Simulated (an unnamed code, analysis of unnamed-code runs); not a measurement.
## A defect in a sheet: S_Sn in monolayer SnS

We look for the structure, spin, formation energy and gap states of neutral S_Sn in monolayer SnS. Model: a cell of 36 host atoms with 1 Sn taken out and 1 S put in.

Calculated with the unnamed code; plane-wave PAW DFT, PBE and HSE06; supercells relaxed in a periodic cell with vacuum, the primitive cell and the final single points with the Coulomb interaction cut along the normal.

## Step 1: Starting point

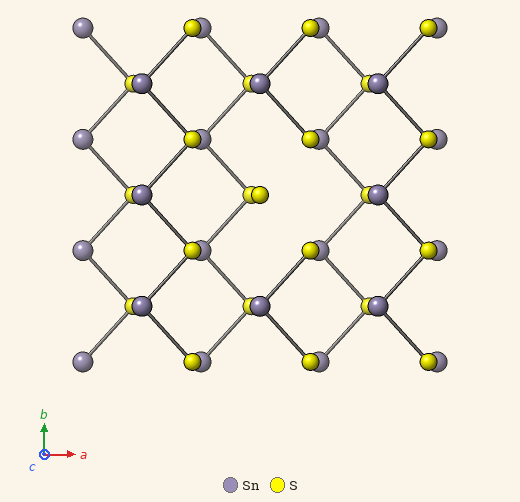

The cell as given, from above (tin purple, sulfur yellow). Some periodic images of atoms are drawn too.

The cell holds 36 atoms: 17 Sn and 19 S. Cell: a = 12.962 Å, b = 12.219 Å, c = 33.000 Å, α = 90.0°, β = 90.0°, γ = 90.0°. It derives from SnS (SnS monolayer (from Pnma)), repeated 3×3×1. Vacuum lies along c. Nearest the centre at fractional (0.495, 0.500, 0.541): S18 at 0.00 Å, S20 at 2.63 Å, S19 at 2.75 Å, S23 at 2.75 Å, S7 at 3.20 Å, S11 at 3.20 Å, Sn17 at 4.02 Å, Sn21 at 4.02 Å.

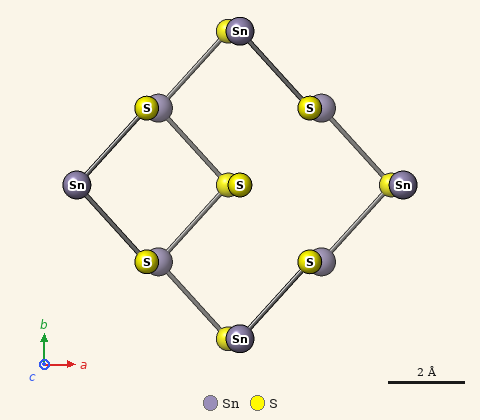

The atoms within 5 Å of the centre.

Coordinates:

```xyz
36
Lattice="12.9617 0.0000 0.0000 0.0000 12.2195 0.0000 0.0000 0.0000 33.0000" Properties=species:S:1:pos:R:3
Sn   -0.0594   -0.0001   15.1474
Sn    2.1022    2.0364   17.8531
S     3.9504    0.0000   17.7617
S     1.7915    2.0370   15.2371
Sn   -0.0580    4.0729   15.1464
Sn    2.1020    6.1096   17.8539
S     3.9522    4.0733   17.7628
S     1.7911    6.1096   15.2380
Sn   -0.0591    8.1460   15.1470
Sn    2.1009   10.1827   17.8526
S     3.9508    8.1462   17.7627
S     1.7896   10.1831   15.2369
Sn    4.2624    0.0000   15.1458
Sn    6.4224    2.0362   17.8537
S     8.2724   -0.0002   17.7629
S     6.1117    2.0362   15.2378
Sn    4.2624    4.0731   15.1468
S     6.4218    6.1093   17.8539
S     8.2709    4.0730   17.7628
S     6.1122    6.1104   15.2378
Sn    4.2625    8.1460   15.1468
Sn    6.4225   10.1829   17.8542
S     8.2713    8.1469   17.7629
S     6.1113   10.1832   15.2382
Sn    8.5825   -0.0003   15.1470
Sn   10.7430    2.0370   17.8540
S    12.5918    0.0004   17.7632
S    10.4316    2.0367   15.2381
Sn    8.5827    4.0728   15.1467
Sn   10.7431    6.1096   17.8531
S    12.5925    4.0737   17.7621
S    10.4308    6.1100   15.2374
Sn    8.5818    8.1461   15.1469
Sn   10.7422   10.1829   17.8536
S    12.5922    8.1466   17.7630
S    10.4321   10.1828   15.2375
```

The cell's shortest repeat is 12.2 Å. The defect is built on the structure that the defect-free cell relaxes to from random displacements, which lies below the symmetric one at these k-points.

## Step 2: The perfect sheet

One layer is cut from the bulk crystal and relaxed, atoms and in-plane cell, with the Coulomb interaction cut along the normal so that the layer doesn't feel its images.

File cell/input.yaml:

```yaml
crystal:
  lattice:
    - [4.334, 0.0, 0.0]
    - [0.0, 3.987, 0.0]
    - [0.0, 0.0, 26.92544]
  atoms:
    - { symbol: Sn, position: [0.0, 0.0, 0.4456752] }
    - { symbol: Sn, position: [0.5, 0.5, 0.5543248] }
    - { symbol: S, position: [0.9009, 0.0, 0.5419291] }
    - { symbol: S, position: [0.4009, 0.5, 0.4580709] }
  periodic: [true, true, false]
basis:
  ecutwfc: 420
  xc_grid: 2
hamiltonian:
  xc: pbe
kpoints:
  mp_grid: { grid: [8, 8, 1] }
scf:
  occupations: { method: fermi_dirac, width: 0.02 }
  max_iter: 60
relax:
  f_tol: 0.005
  max_steps: 60
  cell: {}
output:
  forces: true
checkpoint:
  write: "../cell.run"
  compress: false
  write_wavefunctions: false
  write_every: 100000
```

Run with:

```bash
$ dft run input.yaml --threads 4 --pin off --max-ram 10362MiB --backend cpu --events-out ev --progress --plain --runs-dir out
```

Numbers of over 12 decimals in the logs are rounded to 6 here.

The log of the run:

```text
[... repeated set-up lines and file paths are left out, and long positions are rounded to six places ...]
Warning: crystal.periodic: the lattice vector that does not repeat stood 0.000° off the slab's normal, 26.925 Å along it as the deck builds it. [...]
crystal.periodic: the lattice vector that does not repeat stood 0.000° off the slab's normal, 26.925 Å along it as the deck builds it. [...]
Engine: dft, aarch64-unknown-linux-gnu
Pseudopotentials: kind: paw
Pseudopotential: Sn, paw, valence charge 14, recommended cutoff 420 eV (normal), Sn.paw
Pseudopotential: S, paw, valence charge 6, recommended cutoff 420 eV (normal), S.paw
Functional definition: PBE
  parameter kappa = 0.804
  parameter beta = 0.066725
  exchange = pbe_x(kappa = kappa, mu = beta*pi^2/3)
  correlation = pbe_c(beta = beta)
Crystal: 4 atoms, lattice volume = 512.357 Å³
Basis set: ecut = 420 eV, 10029 PW (Γ), exchange–correlation on 60×54×400 points (8 copies of the dense FFT grid, shifted against one another)
Bands: 24, of which v1, the nominal top of the filled ones, is band 20 counted from 1 (19 counted from 0)
Symmetry: 4 space group operations
Space group: Pmn21 (ITA 31), of the structure as read, at distance tolerance 8.0e-5 Å
k-points: 25 of 64 (time reversal used)
Non-local potential: Sn, projectors of the file, l = 0: 2, l = 1: 2, l = 2: 2, l = 3: 2
Non-local potential: S, projectors of the file, l = 0: 2, l = 1: 2, l = 2: 2
PAW form: soft (Blöchl's): semilocal exchange-correlation on the pseudo side does not see the compensation charge
PAW one-centre angular grid: Sn, 590 points (default); XC on 64 Gauss nodes
PAW one-centre angular grid: S, 110 points (default); XC on 64 Gauss nodes
Initial density: superposition of atomic densities (neutral atoms: chi_scale 0, normalization atom), corrected by the library's trained network
Initial wavefunctions: pseudopotential atomic-orbital guess
Functional: x = pbe(κ = 0.804, μ = 0.219515), c = pbe(β = 0.066725)
SCF iter   1: F=—  HF=-13854.175469 eV  |F-HF|=—  |Δ(HF+E_count)|=         —  Δρ=9.58e-4  dr2=1.02e-2  ethr=1.77e-3  ⟨swp⟩=12.8  Hψ=4358  notcnv=0
preconditioner: auto → Resta (q_TF=auto, 1.784 Å⁻¹)  ε∞=1.4  [insulator: Δε(μ)=1.525 eV  Ē_g=16.037 eV  σ=0.020 eV  W_gap=1.00  n_scr=48 (ndim 8)  ℏωp=10.4 eV  f_vac=0.757  D(μ)=0.00/eV (n_scr^D=0)  ε∞_Penn≈1.4  vacuum switching on, ρ_ref=1.9e-2 e/Å³]
SCF iter   2: F=—  HF=-13854.173384 eV  |F-HF|=—  |Δ(HF+E_count)|=   2.08e-3  Δρ=5.07e-4  dr2=3.21e-3  ethr=2.54e-5  ⟨swp⟩=4.2  Hψ=1737  notcnv=0
SCF iter   3: F=—  HF=-13854.172854 eV  |F-HF|=—  |Δ(HF+E_count)|=   5.30e-4  Δρ=2.35e-4  dr2=3.09e-4  ethr=8.04e-6  ⟨swp⟩=3.5  Hψ=1381  notcnv=0
[...]
relax step   5: F+E_penalty+E_count = -13854.19574638 eV  Δ(F+E_penalty+E_count) = -2.330e-4 eV  max|allowed force component| = 4.793e-3 eV/Å  Δτ_max = 0.0050 Å  P = -0.021 N/m  Ω = 525.084 Å³  energy of the carried Pulay correction = -4.442e-4 eV  fix = [c, alpha, beta]  reactions: c +0.000 N/m  (6 SCF iters, dr2 threshold 7.02e-9 eV, accepted)
[...]
relax step   8: F+E_penalty+E_count = -13854.19686837 eV  Δ(F+E_penalty+E_count) = -3.468e-4 eV  max|allowed force component| = 5.171e-4 eV/Å  Δτ_max = 0.0000 Å  P = +0.005 N/m  Ω = 521.808 Å³  fix = [c, alpha, beta]  reactions: c +0.000 N/m  stress off target by 5.89e-3 N/m on what of the cell is left free  SCF on the basis re-selected at this cell (its energy is not comparable with the rows above)  (6 SCF iters)
basis re-selected at this cell: Δ(F+E_penalty+E_count) = -3.468e-4 eV, ΔP = -0.001 N/m vs the last step (what re-selecting the basis moved, of the pressure what is left beyond the Pulay correction that the steps carried, after the strain that the cell walked [...]
SCF converged after 6 iterations
Free energy (F): -13854.196868 eV
Harris-Foulkes:  -13854.196868 eV  (|F-HF|=1.36e-10)
Internal energy: -13854.196868 eV  (E = F + TS)
E sigma→0 (E₀):  -13854.196868 eV
Fermi energy:    -3.880483 eV
--- Per-component energies (eV) ---
  E_band       = -703.383649
  E_kinetic    = 582.045216
  E_local      = -49668.406922  (includes V_loc(G=0)·N_el)
  E_nonlocal   = -8.481145
  E_hartree    = 24734.047712
  E_xc         = -959.476864
  E_vxc        = -366.156983  (∫ρ·V_xc dr)
  E_paw        = -9467.130112  (= ΣΔE_a)
  E_vpaw       = -710.479365  (= ΣTr[D̂ρ^β])
  E_aug_tail   = 0.000002  (compensation charges beyond the density's cutoff)
  E_ewald      = 20933.205244
  E_smearing   = -0.000000  (= −TS)
  E_closure    = 0.000000  (closes the sum)
  Σ components = -13854.196868   (vs F -13854.196868, Δ=0.00e0)
--- Forces (eV/Å), atoms counted from 1 ---
  atom   1  Sn     0.00009708    -0.00000000    -0.00014363
  atom   2  Sn     0.00009708    -0.00000000     0.00014363
  atom   3  S     -0.00009730     0.00000000    -0.00051708
  atom   4  S     -0.00009730     0.00000000     0.00051708
  max |Σ_I F_I| component: 4.49e-7 eV/Å
--- 2D stress c σ (N/m, compression-positive) ---
        0.003288      -0.000000       0.000000
       -0.000000       0.005890      -0.000000
        0.000000      -0.000000       0.000000
  P = ½ c Tr σ = 0.0046 N/m
--- Relaxed structure (7 steps of the walk, 7 accepted, 1 SCFs on fresh bases) ---
  F+E_penalty+E_count = -13854.19686837 eV   max|allowed force component| = 5.171e-4 eV/Å   (the final SCF, on the basis selected at the relaxed cell)
  cell:  # Å, volume = 521.8081 Å³
    - [4.320579, 0, 0]
    - [0, 4.073159, 0]
    - [0, 0, 29.650876571648]
  atoms:
    - { symbol: Sn, position: [-0.008371, 4.738348413140539e-19, 0.405858] }
    - { symbol: Sn, position: [0.491629, 0.500000, 0.502225] }
    - { symbol: S, position: [0.909271, 1.4033545950842782e-19, 0.492456] }
    - { symbol: S, position: [0.409271, 0.500000, 0.415626] }
```

Elapsed: 50 s, on 4 threads of Arm Neoverse V1, shared host; peak memory 0.82 GiB.

The in-plane vectors went from 4.334 and 3.987 Å, as in the bulk, to 4.321 and 4.073 Å; the layer is 2.86 Å thick between its outer atoms.

## Step 3: Does the sheet stay flat and symmetric?

The defect-free supercell is relaxed from atoms displaced by 0.08 Å at random. A buckling or a charge-density wave of the sheet itself would otherwise be counted to the defect.

File pristine.relax/input.yaml:

```yaml
crystal:
  lattice:
    - [12.9617369069, 0.0, 0.0]
    - [0.0, 12.219475888, 0.0]
    - [0.0, 0.0, 15.0]
  atoms:
    - { symbol: Sn, position: [-0.0027903553, 0.0, 0.4047542193] }
    - { symbol: Sn, position: [0.1638763114, 0.1666666667, 0.5952457807] }
    - { symbol: S, position: [0.3030903553, 0.0, 0.5759359225] }
    - { symbol: S, position: [0.1364236886, 0.1666666667, 0.4240640775] }
[... 26 atom lines left out ...]
    - { symbol: S, position: [0.9697570219, 0.3333333333, 0.5759359225] }
    - { symbol: S, position: [0.8030903553, 0.5, 0.4240640775] }
    - { symbol: Sn, position: [0.6638763114, 0.6666666667, 0.4047542193] }
    - { symbol: Sn, position: [0.8305429781, 0.8333333333, 0.5952457807] }
    - { symbol: S, position: [0.9697570219, 0.6666666667, 0.5759359225] }
    - { symbol: S, position: [0.8030903553, 0.8333333333, 0.4240640775] }
basis:
  ecutwfc: 420
  xc_grid: 2
hamiltonian:
  xc: pbe
kpoints:
  mp_grid: { grid: [1, 1, 1] }
scf:
  occupations: { method: fermi_dirac, width: 0.01 }
  max_iter: 60
output:
  forces: true
relax:
  f_tol: 0.015
  max_steps: 100
  random_displacement: { amplitude: 0.08, seed: 6721 }
```

The log of the run:

```text
[...]
Crystal: 36 atoms, lattice volume = 2375.784 Å³
Basis set: ecut = 420 eV, 46401 PW (Γ), exchange–correlation on 180×180×216 points (8 copies of the dense FFT grid, shifted against one another)
Bands: 216, of which v1, the nominal top of the filled ones, is band 180 counted from 1 (179 counted from 0)
Symmetry: 1 space group operations
k-points: 1
[...]
SCF iter   1: F=—  HF=-124687.373689 eV  |F-HF|=—  |Δ(HF+E_count)|=         —  Δρ=1.40e-3  dr2=9.63e-2  ethr=1.77e-3  ⟨swp⟩=7.0  Hψ=887  notcnv=0
[...]
SCF iter   8: F=-124687.350072 eV  HF=-124687.350071 eV  |F-HF|=4.33e-7  |Δ(HF+E_count)|=   8.83e-8  Δρ=4.26e-6  dr2=4.00e-7  ethr=1.56e-9  ⟨swp⟩=4.0  Hψ=651  notcnv=0
SCF 1 converged in 8 iterations: F = -124687.350072 eV  dr2 = 4.00e-7
[...]
- { symbol: Sn, position: [0.162849, 0.499073, 0.590170] }
    - { symbol: S, position: [0.305593, 0.332432, 0.584093] }
    - { symbol: S, position: [0.138860, 0.499072, 0.415778] }
    - { symbol: Sn, position: [-0.003883, 0.665727, 0.409707] }
    - { symbol: Sn, position: [0.162757, 0.832401, 0.590083] }
    - { symbol: S, position: [0.305478, 0.665743, 0.584088] }
    - { symbol: S, position: [0.138741, 0.832431, 0.415700] }
    - { symbol: Sn, position: [0.329520, -0.000916, 0.409632] }
    - { symbol: Sn, position: [0.496164, 0.165717, 0.590155] }
    - { symbol: S, position: [0.638891, -0.000932, 0.584104] }
    - { symbol: S, position: [0.472191, 0.165723, 0.415761] }
[...]
- { symbol: Sn, position: [0.662834, 0.332390, 0.409690] }
    - { symbol: Sn, position: [0.829509, 0.499069, 0.590117] }
    - { symbol: S, position: [0.972188, 0.332457, 0.584052] }
    - { symbol: S, position: [0.805416, 0.499104, 0.415738] }
    - { symbol: Sn, position: [0.662765, 0.665731, 0.409701] }
    - { symbol: Sn, position: [0.829438, 0.832421, 0.590149] }
    - { symbol: S, position: [0.972170, 0.665773, 0.584106] }
    - { symbol: S, position: [0.805511, 0.832407, 0.415742] }
[key lines of the parts left out:]
SCF converged after 7 iterations
Free energy (F): -124688.116213 eV
Fermi energy:    0.813961 eV
```

The job ended after 50 s (4 threads; peak memory 1.9 GiB).

At the zone centre alone the symmetric supercell lies within 2 meV an atom of the primitive cell's dense mesh.

It ends 0.287 eV below the symmetric cell, with the primitive period kept: the supercell's coarser k-points move the atoms, and the defect is built on these positions.

## Step 4: Band edges against the vacuum level

With the interaction cut along the normal, the potential far from the sheet is the zero of energy, so band edges and defect states of different cells share one scale, as long as a cell has no dipole along the normal.

The cell differs from the one that the last finished run ended in (c 15.000 → 33.000 Å).

File host/input.yaml:

```yaml
crystal:
  lattice:
    - [12.9617369069, 0.0, 0.0]
    - [0.0, 12.219475888, 0.0]
    - [0.0, 0.0, 33.0]
  atoms:
    - { symbol: Sn, position: [-0.0045863732, -6.5333e-06, 0.4590125363] }
    - { symbol: Sn, position: [0.1621883169, 0.1666528798, 0.5410025485] }
    - { symbol: S, position: [0.3047725349, -1.2524e-06, 0.5382327792] }
    - { symbol: S, position: [0.1382120071, 0.1666979926, 0.461731059] }
    - { symbol: Sn, position: [-0.0044731535, 0.3333092676, 0.4589814575] }
[... 25 atom lines left out ...]
    - { symbol: S, position: [0.9715117041, 0.3333738829, 0.5382469518] }
    - { symbol: S, position: [0.8047402033, 0.5000212436, 0.4617405435] }
    - { symbol: Sn, position: [0.6620892517, 0.6666475062, 0.4589964569] }
    - { symbol: Sn, position: [0.8287620599, 0.8333376156, 0.5410182645] }
    - { symbol: S, position: [0.9714938462, 0.6666900679, 0.5382712484] }
    - { symbol: S, position: [0.8048354331, 0.8333240941, 0.4617423425] }
  periodic: [true, true, false]
basis:
  ecutwfc: 420
  xc_grid: 2
hamiltonian:
  xc: pbe
kpoints:
  mp_grid: { grid: [1, 1, 1] }
scf:
  occupations: { method: fixed }
  max_iter: 60
output:
  forces: true
  eigenvalues: true
  write_potential: true
  volumetric_format: npy
```

The log of the run:

```text
[...]
Crystal: 36 atoms, lattice volume = 5226.726 Å³
Basis set: ecut = 420 eV, 102157 PW (Γ), exchange–correlation on 180×180×450 points (8 copies of the dense FFT grid, shifted against one another)
Bands: 216, of which v1, the nominal top of the filled ones, is band 180 counted from 1 (179 counted from 0)
Symmetry: 1 space group operations
[...]
k-points: 1
[...]
SCF iter   1: F=—  HF=-124688.140345 eV  |F-HF|=—  |Δ(HF+E_count)|=         —  Δρ=9.61e-4  dr2=9.07e-2  ethr=1.77e-3  ⟨swp⟩=8.0  Hψ=872  notcnv=0  defer=32
[...]
SCF iter   9: F=-124688.116229 eV  HF=-124688.116229 eV  |F-HF|=5.18e-8  |Δ(HF+E_count)|=   8.92e-8  Δρ=1.02e-6  dr2=6.12e-8  ethr=2.78e-11  ⟨swp⟩=28.0  Hψ=2731  notcnv=0
SCF 1 converged in 9 iterations: F = -124688.116229 eV  dr2 = 6.12e-8
[...]
SCF converged after 9 iterations
Free energy (F): -124688.116229 eV
[...]
Internal energy: -124688.116229 eV  (E = F + TS)
E sigma→0 (E₀):  -124688.116229 eV
Fermi energy:    -4.727900 eV
[...]
--- Forces (eV/Å), atoms counted from 1 ---
  atom   1  Sn     0.00101969     0.00089181    -0.00230037
  atom   2  Sn    -0.00009553     0.00041978     0.00044301
  atom   3  S      0.00036799    -0.00016110    -0.00009195
  atom   4  S     -0.00186151    -0.00024118     0.00120118
  atom   5  Sn     0.00064330     0.00053609    -0.00100093
  atom   6  Sn    -0.00013208    -0.00020123     0.00022481
  atom   7  S     -0.00126493    -0.00046503    -0.00050146
  atom   8  S     -0.00010631    -0.00001043    -0.00003265
[...]
atom  33  Sn     0.00023661     0.00056419    -0.00054873
  atom  34  Sn     0.00023153    -0.00036329     0.00042307
  atom  35  S     -0.00051873    -0.00164827    -0.00092839
  atom  36  S      0.00055525     0.00061288     0.00103969
  max |Σ_I F_I| component: 2.26e-5 eV/Å
--- Band table (eV) ---
[...]
° read free of the cell's end (the report's vacuum.weakly_bound_levels)
```

The job ended after 48 s (4 threads; peak memory 3.9 GiB; 3.1 min of CPU time).

No search for the edges ended, so they are those of this mesh alone, and the true gap can be smaller. The valence top lies 4.73 eV and the conduction bottom 2.93 eV below the vacuum level: a gap of 1.80 eV.

(Part 1 of 3 ends here.)

[Logs are printed without paths, hosts, clocks, repeated set-up lines and the standing remarks that a program may print on its own settings, such as how far it seeks lower states.]

[Hosts, paths, dates, database ids (printed as entryN), source tags and the programs' standing remarks are cut or masked in the printed files.]

[Maps of the electrostatic potential energy from the unnamed code leave out the sawtooth potential of an applied field or a dipole correction, so their vacuum need not be flat.]
